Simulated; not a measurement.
# Run report: Au, geometry relaxation (part 1 of 2)

- system: Au (I4/mmm, 2 atoms in the cell)
- method: DFT r2SCAN, scalar-relativistic, plane waves, PAW, no spin polarisation

The structure derives from a Materials Project entry. It belongs to a series of runs on one base structure; here: film's bulk on the substrate's plane, third vector and atoms relaxed. Figures and captions count atoms from 1; the log counts them from 0 in places.

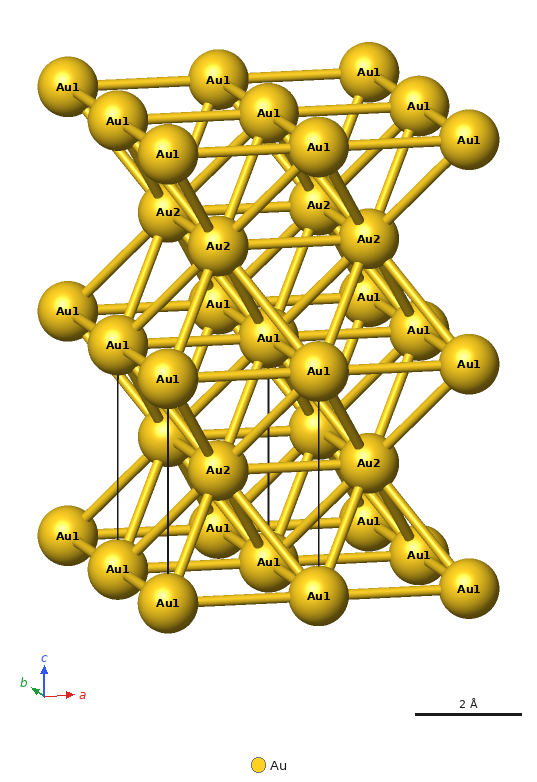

**Figure 1.** The structure as given in the input (ball-and-stick view of the reduced cell, repeated 2 × 2 × 2, seen slightly off an axis; atoms are numbered from 1 in the order of the input). Near neighbours in the crystal (not all of them lie inside the picture): Au has 12 Au at 2.91 to 3.09 Å.

Input file:
```yaml
crystal:
  lattice:
    - [4.3680517811, 0.0, 0.0]
    - [0.0, 4.3680517811, 0.0]
    - [-2.1840258905, 0.0, 1.924924406]
  atoms:
    - { symbol: Au, position: [0.0, 0.0, 0.0] }
    - { symbol: Au, position: [0.5, 0.5, 0.0] }
basis:
  ecutwfc: 500
kpoints:
  mp_grid: { grid: [8, 8, 18] }
hamiltonian:
  xc: r2scan
scf:
  occupations: { method: gaussian, width: 0.1 }
output:
  forces: true
  stress: true
  eigenvalues: true
relax:
  adjacent_minimum: "off"
  f_tol: 0.01
  max_steps: 50
  cell: { fix: [a, b, gamma], stress_tol: 0.1 }
```

Command:
```bash
dft run input.yaml --threads 8 --pin off --max-ram 20480MiB --backend cpu --events-out ev --progress --plain --runs-dir out
```

Log:
```
Warning: crystal.symmetry: narrowed to the stabiliser of the k-point mesh — unitary ops 16 → 8; excluded 8 operations that carry a point of the 8×8×18 mesh (shift [0, 0, 0]) off the mesh (the run samples exactly the mesh kpoints.mp_grid names, as under crystal.symmetry.detect: false, and its converged state has the mesh's symmetry, not the crystal's; ε∞, the Born charges and the force constants of a linear response (`dielectric:` by the response, `phonons.method: dfpt`) are averaged over those of the crystal's operations that the state keeps within a tolerance, where `mesh_tensors`, `unaveraged_element` or `gamma_mean_max_change_ev_ang2` stands beside them; a row that `dielectric.field_direction` solves alone is averaged likewise, with nothing beside; a Γ-centred mesh of equal divisions is mapped onto itself by every operation and keeps the whole group, as does a half-shifted one under kpoints.further_shifts: images)
Engine: dft, x86_64-unknown-linux-gnu
Pseudopotentials: kind: paw
Pseudopotential: Au, paw, valence charge 19, recommended cutoff 500 eV (meta_gga), Au.paw
Functional definition: r2SCAN
  parameter k0 = 0.174
  parameter k1 = 0.065
  parameter a1 = 4.9479
  exchange = r2scan_x(k0 = k0, k1 = k1, a1 = a1)
  correlation = r2scan_c
Crystal: 2 atoms, lattice volume = 36.727 Å³
Basis set: ecut = 500 eV, 939 PW (Γ), exchange–correlation on 128×128×96 points (64 copies of the dense FFT grid, shifted against one another)
Bands: 23, of which v1, the nominal top of the filled ones, is band 19 counted from 1 (18 counted from 0)
Symmetry: 8 space group operations
k-points: 370 of 1152
Non-local potential: Au, projectors of the file, l = 0: 3, l = 1: 2, l = 2: 2, l = 3: 1
PAW form: soft (Blöchl's): semilocal exchange-correlation on the pseudo side does not see the compensation charge
PAW frozen core: Au, regenerated for the run's functional (the file was generated under x = pbe(κ = 0.804, μ = 0.2195149727645171), c = pbe(β = 0.06672455060314922))
PAW one-centre angular grid: Au, 590 points (default); XC on 160 Gauss nodes
Initial density: superposition of atomic densities (neutral atoms: chi_scale 0, normalization atom), corrected by the library's trained network
Initial wavefunctions: pseudopotential atomic-orbital guess
Functional: x = r2scan, c = r2scan; τ floored in thin density (d = 2e-4 eV/Å³)
SCF iter   1: F=—  HF=-26326.987468 eV  |F-HF|=—  |Δ(HF+E_count)|=         —  Δρ=1.48e-2  dr2=8.48e-2  dr2_τ=5.70e-3  ethr=1.77e-3  ⟨swp⟩=4.9  Hψ=32209  notcnv=0
preconditioner: auto → Kerker (q_TF=auto, 2.744 Å⁻¹)  [metal: Δε(μ)=0.050 eV  Ē_g=10.934 eV  σ=0.100 eV  W_gap=0.26  n_scr=14 (ndim 8)  ℏωp=28.7 eV  f_vac=0.000  D(μ)=0.44/eV (n_scr^D=2)]
SCF iter   2: F=—  HF=-26326.969395 eV  |F-HF|=—  |Δ(HF+E_count)|=   1.81e-2  Δρ=5.73e-3  dr2=1.16e-2  dr2_τ=2.25e-3  ethr=2.23e-4  ⟨swp⟩=2.0  Hψ=14080  notcnv=0  defer=7
SCF iter   3: F=—  HF=-26326.970300 eV  |F-HF|=—  |Δ(HF+E_count)|=   9.05e-4  Δρ=2.18e-3  dr2=1.43e-3  dr2_τ=5.75e-5  ethr=3.05e-5  ⟨swp⟩=2.1  Hψ=11486  notcnv=0  defer=7
SCF iter   4: F=—  HF=-26326.970764 eV  |F-HF|=—  |Δ(HF+E_count)|=   4.64e-4  Δρ=6.56e-4  dr2=1.04e-4  dr2_τ=9.76e-6  ethr=3.77e-6  ⟨swp⟩=2.0  Hψ=15473  notcnv=0  defer=7
SCF iter   5: F=—  HF=-26326.970791 eV  |F-HF|=—  |Δ(HF+E_count)|=   2.72e-5  Δρ=1.77e-4  dr2=1.39e-5  dr2_τ=7.17e-7  ethr=2.74e-7  ⟨swp⟩=2.2  Hψ=13072  notcnv=0  defer=7
SCF iter   6: F=—  HF=-26326.970790 eV  |F-HF|=—  |Δ(HF+E_count)|=   1.27e-6  Δρ=3.39e-5  dr2=4.30e-7  dr2_τ=9.67e-9  ethr=3.66e-8  ⟨swp⟩=2.0  Hψ=12296  notcnv=0  defer=7
SCF iter   7: F=-26326.970790 eV  HF=-26326.970790 eV  |F-HF|=1.34e-8  |Δ(HF+E_count)|=   1.26e-7  Δρ=7.83e-6  dr2=2.23e-8  dr2_τ=2.54e-9  ethr=2.63e-10  ⟨swp⟩=5.9  Hψ=35398  notcnv=0
SCF 1 converged in 7 iterations: F = -26326.970790 eV  dr2 = 2.23e-8
  greatest PAW one-centre occupation: 1.003 electrons in one spin orbital (limit 2), on the Au atom at site 1 (counted from 0), in its partial waves of l = 0
relax step   1: F+E_penalty+E_count = -26326.97078997 eV  Δ(F+E_penalty+E_count) = +0.000e0 eV  max|allowed force component| = 1.262e-29 eV/Å  Δτ_max = 0.0000 Å  P = -5.829 GPa  Ω = 36.727 Å³  fix = [a, b, gamma]  reactions: a -6.144, b -6.181 GPa  (7 SCF iters, dr2 threshold 1.00e-7 eV, accepted)
Crystal: 2 atoms, lattice volume = 34.937 Å³
Basis set: ecut = 500 eV, 899 PW (Γ), exchange–correlation on 128×128×96 points (64 copies of the dense FFT grid, shifted against one another)
Initial density: handed on by an earlier stage of this run
Initial wavefunctions: those handed on with the density
iter 1 solved again at ethr=3.61e-5 eV; its pass at ethr=3.10e-3 eV (dr2=1.37e-2 eV) is discarded
SCF iter   1: F=—  HF=-26326.758180 eV  |F-HF|=—  |Δ(HF+E_count)|=         —  Δρ=6.38e-3  dr2=1.28e-2  dr2_τ=2.58e-1  ethr=3.61e-5  ⟨swp⟩=2.3  Hψ=46463  notcnv=0
preconditioner: auto → Kerker (q_TF=auto, 2.767 Å⁻¹)  [metal: Δε(μ)=0.007 eV  Ē_g=11.276 eV  σ=0.100 eV  W_gap=0.04  n_scr=14 (ndim 8)  ℏωp=29.5 eV  f_vac=0.000  D(μ)=0.51/eV (n_scr^D=2)]
SCF iter   2: F=—  HF=-26326.992513 eV  |F-HF|=—  |Δ(HF+E_count)|=   2.34e-1  Δρ=2.03e-3  dr2=5.60e-4  dr2_τ=4.72e-4  ethr=3.38e-5  ⟨swp⟩=2.0  Hψ=15988  notcnv=0
SCF iter   3: F=—  HF=-26326.993011 eV  |F-HF|=—  |Δ(HF+E_count)|=   4.98e-4  Δρ=1.24e-3  dr2=2.46e-4  dr2_τ=2.49e-5  ethr=1.47e-6  ⟨swp⟩=2.0  Hψ=15668  notcnv=0
SCF iter   4: F=—  HF=-26326.993144 eV  |F-HF|=—  |Δ(HF+E_count)|=   1.33e-4  Δρ=5.42e-4  dr2=5.02e-5  dr2_τ=3.75e-6  ethr=6.49e-7  ⟨swp⟩=2.2  Hψ=14477  notcnv=0
SCF iter   5: F=—  HF=-26326.993161 eV  |F-HF|=—  |Δ(HF+E_count)|=   1.71e-5  Δρ=1.34e-4  dr2=4.97e-6  dr2_τ=1.73e-7  ethr=1.32e-7  ⟨swp⟩=2.5  Hψ=14089  notcnv=0
SCF iter   6: F=—  HF=-26326.993162 eV  |F-HF|=—  |Δ(HF+E_count)|=   3.16e-7  Δρ=4.49e-5  dr2=7.50e-7  dr2_τ=2.33e-8  ethr=1.31e-8  ⟨swp⟩=2.7  Hψ=14822  notcnv=0
SCF iter   7: F=-26326.993162 eV  HF=-26326.993162 eV  |F-HF|=2.13e-9  |Δ(HF+E_count)|=   6.99e-8  Δρ=4.13e-6  dr2=5.35e-9  dr2_τ=2.79e-10  ethr=5.26e-10  ⟨swp⟩=5.0  Hψ=34615  notcnv=0
SCF 2 converged in 7 iterations: F = -26326.993162 eV  dr2 = 5.35e-9
relax step   2: F+E_penalty+E_count = -26326.99316151 eV  Δ(F+E_penalty+E_count) = -2.237e-2 eV  max|allowed force component| = 1.578e-30 eV/Å  Δτ_max = 0.0000 Å  P = +1.137 GPa  Ω = 34.937 Å³  energy of the carried Pulay correction = +8.478e-4 eV  fix = [a, b, gamma]  reactions: a +0.449, b +1.293 GPa  (7 SCF iters, dr2 threshold 2.00e-7 eV, accepted)
Crystal: 2 atoms, lattice volume = 35.375 Å³
Basis set: ecut = 500 eV, 915 PW (Γ), exchange–correlation on 128×128×96 points (64 copies of the dense FFT grid, shifted against one another)
iter 1 solved again at ethr=2.67e-6 eV; its pass at ethr=3.10e-3 eV (dr2=1.01e-3 eV) is discarded
SCF iter   1: F=—  HF=-26326.977484 eV  |F-HF|=—  |Δ(HF+E_count)|=         —  Δρ=1.86e-3  dr2=1.14e-3  dr2_τ=1.64e-2  ethr=2.67e-6  ⟨swp⟩=2.0  Hψ=45294  notcnv=0
preconditioner: auto → Kerker (q_TF=auto, 2.761 Å⁻¹)  [metal: Δε(μ)=0.016 eV  Ē_g=11.178 eV  σ=0.100 eV  W_gap=0.09  n_scr=14 (ndim 8)  ℏωp=29.3 eV  f_vac=0.000  D(μ)=0.59/eV (n_scr^D=2)]
SCF iter   2: F=—  HF=-26326.994707 eV  |F-HF|=—  |Δ(HF+E_count)|=   1.72e-2  Δρ=6.81e-4  dr2=8.25e-5  dr2_τ=5.95e-5  ethr=2.67e-6  ⟨swp⟩=2.0  Hψ=14792  notcnv=0
SCF iter   3: F=—  HF=-26326.994730 eV  |F-HF|=—  |Δ(HF+E_count)|=   2.37e-5  Δρ=4.27e-4  dr2=3.02e-5  dr2_τ=3.26e-6  ethr=2.17e-7  ⟨swp⟩=2.2  Hψ=12622  notcnv=0
SCF iter   4: F=—  HF=-26326.994746 eV  |F-HF|=—  |Δ(HF+E_count)|=   1.51e-5  Δρ=9.60e-5  dr2=3.24e-6  dr2_τ=2.97e-7  ethr=7.96e-8  ⟨swp⟩=2.0  Hψ=15382  notcnv=0
SCF iter   5: F=—  HF=-26326.994745 eV  |F-HF|=—  |Δ(HF+E_count)|=   3.12e-7  Δρ=3.54e-5  dr2=4.83e-7  dr2_τ=1.81e-8  ethr=8.52e-9  ⟨swp⟩=2.7  Hψ=14018  notcnv=0
SCF iter   6: F=-26326.994745 eV  HF=-26326.994745 eV  |F-HF|=3.30e-8  |Δ(HF+E_count)|=   5.13e-8  Δρ=1.39e-5  dr2=6.35e-8  dr2_τ=2.45e-9  ethr=5.26e-10  ⟨swp⟩=4.5  Hψ=30991  notcnv=0
SCF 3 converged in 6 iterations: F = -26326.994745 eV  dr2 = 6.35e-8
relax step   3: F+E_penalty+E_count = -26326.99474514 eV  Δ(F+E_penalty+E_count) = -1.584e-3 eV  max|allowed force component| = 1.809e-29 eV/Å  Δτ_max = 0.0000 Å  P = -0.793 GPa  Ω = 35.375 Å³  energy of the carried Pulay correction = +6.368e-4 eV  fix = [a, b, gamma]  reactions: a -1.353, b -0.723 GPa  (6 SCF iters, dr2 threshold 2.00e-7 eV, accepted)
Crystal: 2 atoms, lattice volume = 35.305 Å³
iter 1 solved again at ethr=6.19e-8 eV; its pass at ethr=3.10e-3 eV (dr2=2.35e-5 eV) is discarded
SCF iter   1: F=—  HF=-26326.994401 eV  |F-HF|=—  |Δ(HF+E_count)|=         —  Δρ=2.85e-4  dr2=2.58e-5  dr2_τ=4.18e-4  ethr=6.19e-8  ⟨swp⟩=2.9  Hψ=42737  notcnv=0
preconditioner: auto → Kerker (q_TF=auto, 2.762 Å⁻¹)  [metal: Δε(μ)=0.008 eV  Ē_g=11.196 eV  σ=0.100 eV  W_gap=0.05  n_scr=14 (ndim 8)  ℏωp=29.3 eV  f_vac=0.000  D(μ)=0.57/eV (n_scr^D=2)]
SCF iter   2: F=—  HF=-26326.994849 eV  |F-HF|=—  |Δ(HF+E_count)|=   4.48e-4  Δρ=1.10e-4  dr2=2.12e-6  dr2_τ=1.32e-6  ethr=6.19e-8  ⟨swp⟩=2.0  Hψ=15068  notcnv=0
SCF iter   3: F=—  HF=-26326.994850 eV  |F-HF|=—  |Δ(HF+E_count)|=   6.26e-7  Δρ=6.97e-5  dr2=8.10e-7  dr2_τ=8.04e-8  ethr=5.26e-10  ⟨swp⟩=5.7  Hψ=38356  notcnv=0
SCF iter   4: F=-26326.994850 eV  HF=-26326.994850 eV  |F-HF|=3.73e-8  |Δ(HF+E_count)|=   3.65e-7  Δρ=1.41e-5  dr2=6.91e-8  dr2_τ=5.53e-9  ethr=5.26e-10  ⟨swp⟩=3.0  Hψ=36008  notcnv=0
SCF 4 converged in 4 iterations: F = -26326.994850 eV  dr2 = 6.91e-8
relax step   4: F+E_penalty+E_count = -26326.99485043 eV  Δ(F+E_penalty+E_count) = -1.053e-4 eV  max|allowed force component| = 4.339e-30 eV/Å  Δτ_max = 0.0000 Å  P = -0.500 GPa  Ω = 35.305 Å³  energy of the carried Pulay correction = +6.702e-4 eV  fix = [a, b, gamma]  reactions: a -1.078, b -0.410 GPa  (4 SCF iters, dr2 threshold 2.00e-7 eV, accepted)
Initial wavefunctions: pseudopotential atomic-orbital guess (no wavefunctions were taken with the density)
iter 1 solved again at ethr=2.19e-9 eV; its pass at ethr=3.10e-3 eV (dr2=8.33e-7 eV) is discarded
SCF iter   1: F=—  HF=-26326.994298 eV  |F-HF|=—  |Δ(HF+E_count)|=         —  Δρ=1.13e-4  dr2=4.96e-7  dr2_τ=4.33e-6  ethr=2.19e-9  ⟨swp⟩=4.0  Hψ=61405  notcnv=0
preconditioner: auto → Kerker (q_TF=auto, 2.762 Å⁻¹)  [metal: Δε(μ)=0.007 eV  Ē_g=11.197 eV  σ=0.100 eV  W_gap=0.04  n_scr=14 (ndim 8)  ℏωp=29.3 eV  f_vac=0.000  D(μ)=0.57/eV (n_scr^D=2)]
SCF iter   2: F=—  HF=-26326.994300 eV  |F-HF|=—  |Δ(HF+E_count)|=   1.22e-6  Δρ=5.99e-5  dr2=1.36e-7  dr2_τ=2.51e-7  ethr=1.30e-9  ⟨swp⟩=2.0  Hψ=12466  notcnv=0
SCF iter   3: F=—  HF=-26326.994300 eV  |F-HF|=—  |Δ(HF+E_count)|=   3.49e-7  Δρ=2.93e-6  dr2=7.99e-10  dr2_τ=6.93e-10  ethr=3.57e-10  ⟨swp⟩=2.3  Hψ=14307  notcnv=0
SCF iter   4: F=—  HF=-26326.994300 eV  |F-HF|=—  |Δ(HF+E_count)|=   5.35e-9  Δρ=8.12e-7  dr2=9.71e-11  dr2_τ=2.06e-11  ethr=1.00e-12  ⟨swp⟩=5.8  Hψ=38084  notcnv=0
SCF iter   5: F=-26326.994300 eV  HF=-26326.994300 eV  |F-HF|=4.37e-11  |Δ(HF+E_count)|=  1.93e-10  Δρ=2.40e-7  dr2=9.20e-12  dr2_τ=5.95e-12  ethr=1.00e-12  ⟨swp⟩=4.1  Hψ=28188  notcnv=0
SCF 5 converged in 5 iterations: F = -26326.994300 eV  dr2 = 9.20e-12
relax step   5: F+E_penalty+E_count = -26326.99430002 eV  Δ(F+E_penalty+E_count) = +5.504e-4 eV  max|allowed force component| = 1.578e-30 eV/Å  Δτ_max = 0.0000 Å  P = -0.512 GPa  Ω = 35.305 Å³  fix = [a, b, gamma]  reactions: a -1.084, b -0.416 GPa  stress off target by 5.32e-2 GPa on what of the cell is left free  SCF on the basis re-selected at this cell (its energy is not comparable with the rows above)  (5 SCF iters)
```

The r2SCAN cell relaxation behind this (2 atoms in its input) took 1.9 min (wall time) on 8 threads of Intel Xeon at 2.1 GHz (Emerald Rapids), with a peak memory of 0.8 GiB. The host was shared, so the time is rough. The program was a development build.
